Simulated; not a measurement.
## Run report: ZnSe, field-gradient calculation

System: ZnSe (F-43m, 2 atoms in the cell).
Method: DFT, PBE, plane waves, PAW, spin-polarised.

The structure derives from a Materials Project entry. Figures and captions count atoms from 1; the log counts them from 0 in places.

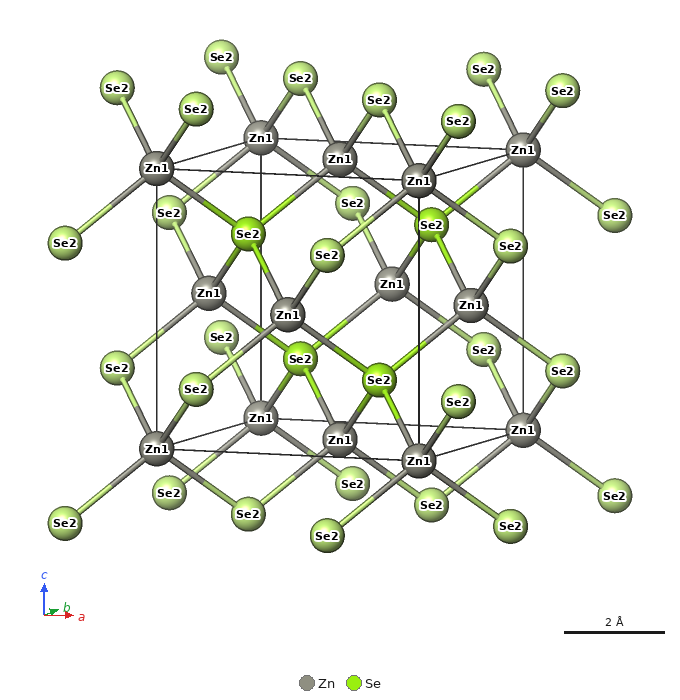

Fig. 1: The structure (ball-and-stick view of the cell 4 times as large as that of the calculation, set on its symmetry axes, seen slightly off an axis; neighbours outside the cell are drawn fainter; atoms are numbered from 1 in the order of the input).

## The input
```yaml
crystal:
  lattice:
    - [0.0, 2.8324425407, 2.8324425407]
    - [2.8324425407, 0.0, 2.8324425407]
    - [2.8324425407, 2.8324425407, 0.0]
  atoms:
    - { symbol: Zn, position: [0.0, 0.0, 0.0], spin: 1.0 }
    - { symbol: Se, position: [0.25, 0.25, 0.25], spin: 3.0 }
kpoints:
  mp_grid: { grid: [9, 9, 9] }
scf:
  occupations: { method: fermi_dirac, width: 0.02 }
hamiltonian:
  xc: pbe
  pseudopotentials: { kind: paw, frozen_core: stored }
output:
  forces: true
  stress: true
  populations: true
  efg: { quadrupole_moments_barn: { Zn: 0.122 } }
magnetization:
  spin_polarized: true
```

Machine: 1 thread of AMD EPYC (Zen 5), 64 GiB of memory available, shared host.

Command:
```bash
dft run input.yaml --threads 1 --pin off --max-ram 3072MiB --backend cpu --events-out ev --progress --plain --runs-dir out
```

## What the program printed
```
Engine: dft, x86_64-unknown-linux-gnu
Pseudopotentials: kind: paw
Pseudopotential: Zn, paw, valence charge 12, recommended cutoff 420 eV (normal), Zn.paw
Pseudopotential: Se, paw, valence charge 16, recommended cutoff 420 eV (normal), Se.paw
Functional definition: PBE
  parameter kappa = 0.804
  parameter beta = 0.06672455060314922
  exchange = pbe_x(kappa = kappa, mu = beta*pi^2/3)
  correlation = pbe_c(beta = beta)
Crystal: 2 atoms, lattice volume = 45.448 Å³
Basis set: ecut = 420 eV, 893 PW (Γ), exchange–correlation on 54×54×54 points (8 copies of the dense FFT grid, shifted against one another)
Bands: 20, of which v1, the nominal top of the filled ones, is band 14 counted from 1 (13 counted from 0)
Symmetry: 24 space group operations
Space group: F-43m (ITA 216), of the structure as read, at distance tolerance 3.6e-5 Å
Magnetic group: BNS 216.74 (UNI 1576), of the structure as read, at distance tolerance 3.6e-5 Å
k-points: 35 of 729 (time reversal used)
Non-local potential: Zn, projectors of the file, l = 0: 2, l = 1: 2, l = 2: 3, l = 3: 1
Non-local potential: Se, projectors of the file, l = 0: 2, l = 1: 2, l = 2: 3, l = 3: 1
PAW form: soft (Blöchl's): semilocal exchange-correlation on the pseudo side does not see the compensation charge
PAW one-centre angular grid: Zn, 590 points (default); XC on 64 Gauss nodes
PAW one-centre angular grid: Se, 590 points (default); XC on 64 Gauss nodes
Initial density: superposition of atomic densities (chi_scale 0.1, normalization cell, long waves kept (reshape's long-wave potential 0.00 eV rms))
Starting moments: Σ|m| = 4 μB on 2 of 2 sites
Initial wavefunctions: pseudopotential atomic-orbital guess
Functional: x = pbe(κ = 0.804, μ = 0.2195149727645171), c = pbe(β = 0.06672455060314922)
SCF iter   1: F=—  HF=-8788.042195 eV  |F-HF|=—  |Δ(HF+E_count)|=         —  Δρ=1.90e-1 (↑1.89e-1 ↓1.90e-1)  dr2=9.13e-1  dr2_m=1.46e1  M=0.000 μB ∫|m|=0.197 μB  β_m=0.30  ethr=3.10e-3  ⟨swp⟩=6.1  Hψ=6902  notcnv=0
preconditioner: auto → none  [insulator: Δε(μ)=0.285 eV  Ē_g=14.579 eV  σ=0.020 eV  W_gap=1.00  n_scr=14 (ndim 8)  ℏωp=23.4 eV  f_vac=0.058  D(μ)=0.00/eV (n_scr^D=0)  ε∞_Penn≈3.6]
SCF iter   2: F=—  HF=-8788.678581 eV  |F-HF|=—  |Δ(HF+E_count)|=   6.36e-1  Δρ=1.35e-1 (↑1.35e-1 ↓1.29e-1)  dr2=1.33e-1  dr2_m=7.21e0  M=0.000 μB ∫|m|=0.154 μB  β_m=0.30  ethr=3.10e-3  ⟨swp⟩=2.1  Hψ=2815  notcnv=0  defer=106
SCF iter   3: F=—  HF=-8789.089270 eV  |F-HF|=—  |Δ(HF+E_count)|=   4.11e-1  Δρ=9.41e-2 (↑9.41e-2 ↓9.08e-2)  dr2=3.49e-2  dr2_m=3.55e0  M=0.000 μB ∫|m|=0.119 μB  β_m=0.30  ethr=4.73e-4  ⟨swp⟩=2.0  Hψ=2266  notcnv=0  defer=106
SCF iter   4: F=—  HF=-8789.304648 eV  |F-HF|=—  |Δ(HF+E_count)|=   2.15e-1  Δρ=6.48e-2 (↑6.48e-2 ↓6.46e-2)  dr2=1.20e-3  dr2_m=1.74e0  M=0.000 μB ∫|m|=0.092 μB  β_m=0.30  ethr=1.25e-4  ⟨swp⟩=2.9  Hψ=2500  notcnv=0  defer=106
SCF iter   5: F=—  HF=-8789.415052 eV  |F-HF|=—  |Δ(HF+E_count)|=   1.10e-1  Δρ=4.56e-2 (↑4.56e-2 ↓4.53e-2)  dr2=3.90e-4  dr2_m=8.60e-1  M=0.000 μB ∫|m|=0.071 μB  β_m=0.30  ethr=4.27e-6  ⟨swp⟩=2.0  Hψ=2587  notcnv=0  defer=106
SCF iter   6: F=—  HF=-8789.470279 eV  |F-HF|=—  |Δ(HF+E_count)|=   5.52e-2  Δρ=3.20e-2 (↑3.20e-2 ↓3.18e-2)  dr2=1.70e-4  dr2_m=4.25e-1  M=0.000 μB ∫|m|=0.055 μB  β_m=0.30  ethr=1.39e-6  ⟨swp⟩=2.0  Hψ=2583  notcnv=0  defer=106
SCF iter   7: F=—  HF=-8789.497895 eV  |F-HF|=—  |Δ(HF+E_count)|=   2.76e-2  Δρ=2.25e-2 (↑2.25e-2 ↓2.24e-2)  dr2=1.00e-5  dr2_m=2.10e-1  M=0.000 μB ∫|m|=0.043 μB  β_m=0.30  ethr=6.06e-7  ⟨swp⟩=2.0  Hψ=2565  notcnv=0  defer=106
Mixer restart at iter 7: flushing history
spin-set hold released at iteration 7 (site moments contracting): the magnetisation degrees of freedom join the quasi-Newton model from the next iteration; the mixer history was flushed
SCF iter   8: F=—  HF=-8789.511726 eV  |F-HF|=—  |Δ(HF+E_count)|=   1.38e-2  Δρ=1.58e-2 (↑1.58e-2 ↓1.58e-2)  dr2=5.27e-6  dr2_m=1.04e-1  M=0.000 μB ∫|m|=0.033 μB  β_m=0.65  ethr=3.57e-8  ⟨swp⟩=3.4  Hψ=3227  notcnv=0  defer=106
SCF iter   9: F=—  HF=-8789.525769 eV  |F-HF|=—  |Δ(HF+E_count)|=   1.40e-2  Δρ=2.92e-4 (↑2.86e-4 ↓2.92e-4)  dr2=2.01e-7  dr2_m=3.48e-5  M=0.000 μB ∫|m|=0.006 μB  β_m=0.82  ethr=1.88e-8  ⟨swp⟩=3.0  Hψ=3569  notcnv=0  defer=106
SCF iter  10: F=—  HF=-8789.525833 eV  |F-HF|=—  |Δ(HF+E_count)|=   6.38e-5  Δρ=1.20e-4 (↑1.20e-4 ↓1.02e-4)  dr2=5.61e-7  dr2_m=4.97e-6  M=0.000 μB ∫|m|=0.002 μB  β_m=0.91  ethr=7.17e-10  ⟨swp⟩=3.0  Hψ=2829  notcnv=0  defer=106
SCF iter  11: F=—  HF=-8789.525843 eV  |F-HF|=—  |Δ(HF+E_count)|=   1.03e-5  Δρ=8.14e-5 (↑6.64e-5 ↓8.14e-5)  dr2=6.38e-6  dr2_m=7.93e-8  M=0.000 μB ∫|m|=0.000 μB  β_m=0.91  ethr=7.17e-10  ⟨swp⟩=3.5  Hψ=2815  notcnv=0  defer=106
SCF iter  12: F=—  HF=-8789.525840 eV  |F-HF|=—  |Δ(HF+E_count)|=   3.17e-6  Δρ=1.68e-5 (↑1.68e-5 ↓9.11e-6)  dr2=1.44e-7  dr2_m=2.42e-8  M=0.000 μB ∫|m|=0.000 μB  β_m=0.92  ethr=7.17e-10  ⟨swp⟩=3.8  Hψ=3064  notcnv=0  defer=106
SCF iter  13: F=—  HF=-8789.525840 eV  |F-HF|=—  |Δ(HF+E_count)|=   3.40e-8  Δρ=1.49e-6 (↑1.49e-6 ↓1.02e-6)  dr2=1.36e-9  dr2_m=3.06e-10  M=0.000 μB ∫|m|=0.000 μB  β_m=0.82  ethr=3.57e-10  ⟨swp⟩=9.0  Hψ=6624  notcnv=0
SCF iter  14: F=-8789.525840 eV  HF=-8789.525840 eV  |F-HF|=2.91e-11  |Δ(HF+E_count)|=  2.18e-11  Δρ=2.10e-7 (↑2.10e-7 ↓2.03e-7)  dr2=4.37e-12  dr2_m=1.71e-11  M=0.000 μB ∫|m|=0.000 μB  ethr=4.85e-12  ⟨swp⟩=3.1  Hψ=3726  notcnv=0
SCF 1 converged in 14 iterations: F = -8789.525840 eV  dr2 = 4.37e-12
  greatest PAW one-centre occupation: 1.000 electrons in one spin orbital (limit 2), on the Se atom at site 1 (counted from 0), in its partial waves of l = 2
```

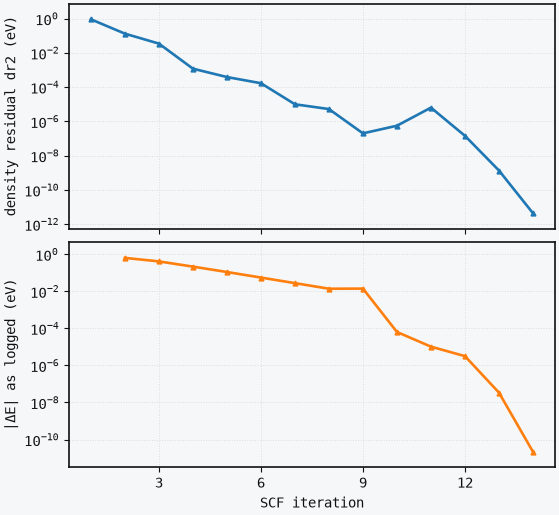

Fig. 2: Convergence of the self-consistent field: density residual dr2 and size of the energy change against the SCF iteration. The residual falls unevenly and jumps up by a factor of two or more 2 times on the way down.

```
WARN: the starting moments were not kept: the SCF closed with an absolute magnetisation of 5.0e-6 μB, where they sum to 4 μB in size (2 sites). That is at most 0.1 of that sum. Measured as dr2_m measures the in/out step, that magnetisation stands 2.8e-12 eV from none, at or under the dr2_threshold of 1.0e-7 eV: it is no larger than a step whose dr2_m would equal this threshold. The system may hold no moment; this SCF shows only that its start led to no more than that. To try another start: raise the starting moments (crystal.atoms[].spin, magnetization.per_species, magnetization.initial_magnetization, or on a non-collinear deck that types none of these the spinor_matrix: blocks that start its atoms; where the total moment is fixed, keep their sum and leave initial_magnetization as it is; typed ones take the place of any that the run laid by itself, positive ones on a crystal's lanthanoids without a Hubbard term where scf.initial_density.shell_occupations: [] is typed) or, if the notice of its spin-set hold's release reads "site moments contracting" or "site moments show no strong build", lengthen the hold (scf.mixing.spin_hold: { on: { confirm: 4 } }). Each may lead to a state that holds a moment. A second SCF, from the converged charge density, with the starting moments and any scf.initial_density.shell_occupations laid on it anew, would have followed, and was not run: the deck does not ask for one (magnetization.retry_lost_moments is false, the default). To let it run, set magnetization.retry_lost_moments: true and run the deck again, where that key's refused combinations let it; where memory then withholds it, that run's warning says so.
SCF converged after 14 iterations
Magnetization: 0.0000 μB (14.0000 up, 14.0000 down)
Absolute magnetization: 0.0000 μB (∫|ρ↑−ρ↓|, with the PAW one-centre terms)
Spin contamination: 0.0000 ħ² per cell (⟨S²⟩ above its minimum at these occupations)
Per-site moments (μB) at R_I (Å): [(-5.665279086573297e-7, 1.0118489679399498), (3.9137963185443224e-7, 1.0118489679399498)]
Free energy (F): -8789.525840 eV
Harris-Foulkes:  -8789.525840 eV  (|F-HF|=2.91e-11)
Internal energy: -8789.525840 eV  (E = F + TS)
E sigma→0 (E₀):  -8789.525840 eV
Fermi energy:    7.455907 eV
--- Per-component energies (eV) ---
  E_band       = -381.012025
  E_kinetic    = 250.175566
  E_local      = -4388.741287  (includes V_loc(G=0)·N_el)
  E_nonlocal   = 18.332012
  E_hartree    = 2033.797882
  E_xc         = -241.539014
  E_vxc        = -150.339136  (∫ρ·V_xc dr)
  E_paw        = -3739.303238  (= ΣΔE_a)
  E_vpaw       = -178.034012  (= ΣTr[D̂ρ^β])
  E_aug_tail   = -0.000894  (compensation charges beyond the density's cutoff)
  E_ewald      = -2722.246868
  E_smearing   = -0.000000  (= −TS)
  E_closure    = 0.000000  (closes the sum)
  Σ components = -8789.525840   (vs F -8789.525840, Δ=0.00e0)
--- Forces (eV/Å), atoms counted from 1 ---
  atom   1  Zn     0.00000000    -0.00000000     0.00000000
  atom   2  Se    -0.00000000    -0.00000000    -0.00000000
  max |Σ_I F_I| component: 1.48e-16 eV/Å
--- Stress (GPa, compression-positive) ---
        2.198552       0.000000      -0.000000
       -0.000000       2.198552       0.000000
       -0.000000       0.000000       2.198552
  P = ⅓ Tr σ = 2.1986 GPa (21.986 kbar)
--- PAW observables at the nuclei: V_zz in 10²¹ V/m², potentials from the cell's mean, atoms counted from 1 ---
  atom   1  Zn V_zz =    -0.000000   η = 0.0000   by run symmetry: forbidden   C_q = -0.0000 MHz
            electrostatic potential = -3941.965033 V   contact ρ = 166606.816864 e/Å³   contact ρ_s (e/Å³): all electrons -0.000048, valence -0.000047
  atom   2  Se V_zz =    -0.000000   η = 0.0000   by run symmetry: forbidden
            electrostatic potential = -4709.583022 V   contact ρ = 262873.398400 e/Å³   contact ρ_s (e/Å³): all electrons -0.000011, valence -0.000011
--- Band table (eV; the first three rows and the last of 70) ---
  k-point 0 ↑: bands = ["-40.0561", "-40.0561", "-40.0561", "-40.0517", "-40.0517", "-6.4738", "0.2545", "0.2545", "0.2545", "0.6272", "0.6272", "6.7978", "6.7978", "6.7978", "8.0918", "12.6084", "12.6084", "12.6084", "16.7303", "18.2899"]
  k-point 1 ↑: bands = ["-40.0561", "-40.0561", "-40.0561", "-40.0517", "-40.0517", "-6.3936", "0.2594", "0.2672", "0.2672", "0.6260", "0.6260", "5.6753", "6.6752", "6.6752", "8.9596", "12.5361", "12.8152", "12.8152", "17.4633", "17.5887"]
  k-point 2 ↑: bands = ["-40.0561", "-40.0560", "-40.0560", "-40.0516", "-40.0516", "-6.1779", "0.2960", "0.2973", "0.2973", "0.6261", "0.6261", "4.1213", "6.3954", "6.3954", "9.5295", "13.0793", "13.1834", "13.1834", "17.1909", "17.1909"]
  k-point 34 ↓: bands = ["-40.0561", "-40.0559", "-40.0557", "-40.0517", "-40.0515", "-5.4300", "0.3702", "0.4506", "0.5767", "0.6179", "0.8976", "2.1328", "3.9110", "4.4349", "12.0451", "12.2615", "13.6016", "15.2280", "17.9569", "19.9430"]
--- Löwdin populations: 2 sites ---
  site symbol       q [e]    m [muB]
     0     Zn     10.7634    -0.0000
     1     Se     17.0398     0.0000
  spilling = 0.007029 (of n_electrons = 28.000000)
```

## File populations.tsv
```
# site	symbol	l	j	q_up	q_dn
# orbitals = lowdin
# n_electrons = 28.000000
# spilling = 0.007029
0	Zn	0_4S	-	0.391293	0.391294
0	Zn	2_3D	-	4.990383	4.990383
1	Se	0_4S	-	0.943971	0.943971
1	Se	1_4P	-	2.576001	2.576000
1	Se	2_3D	-	4.999949	4.999949
```

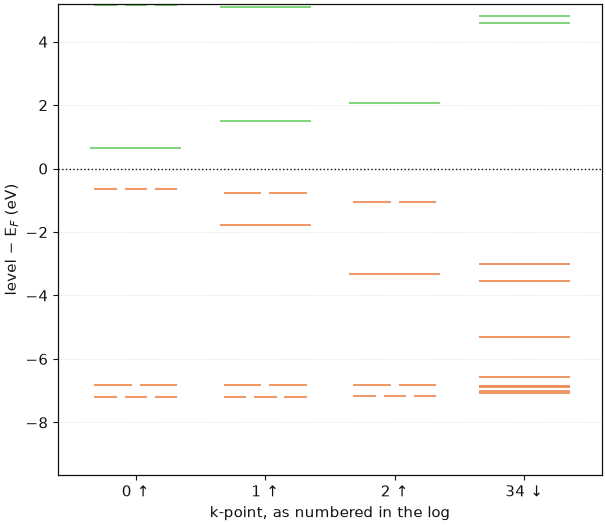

Fig. 3: Kohn–Sham levels near the Fermi level (dotted) at the few k-points that the log prints; levels within 0.02 eV of each other stand side by side. Among these points the highest filled and lowest empty levels are 1.29 eV apart, which is the gap on the mesh.

## Key numbers

```tsv
quantity	value
outcome	converged
space group (tolerance 0.01 Å)	F-43m (216)
electrons treated	28
free energy	−8789.5258 eV
Fermi energy	7.456 eV
gap on the k-point mesh	1.29 eV
net moment of the cell	0.00 μB
integrated absolute moment	0.00 μB
pressure	2.20 GPa
field gradient V_zz (10²¹ V/m²)	zero at all sites
largest force (length of the vector), held atoms and coordinates included	under 0.001 eV/Å
wall time	4 s
peak memory	0.42 GiB
```

## Remarks

Settings chosen away from the usual ones: magnetization = {"spin_polarized": true}. The program warns: some starting moments were not kept.
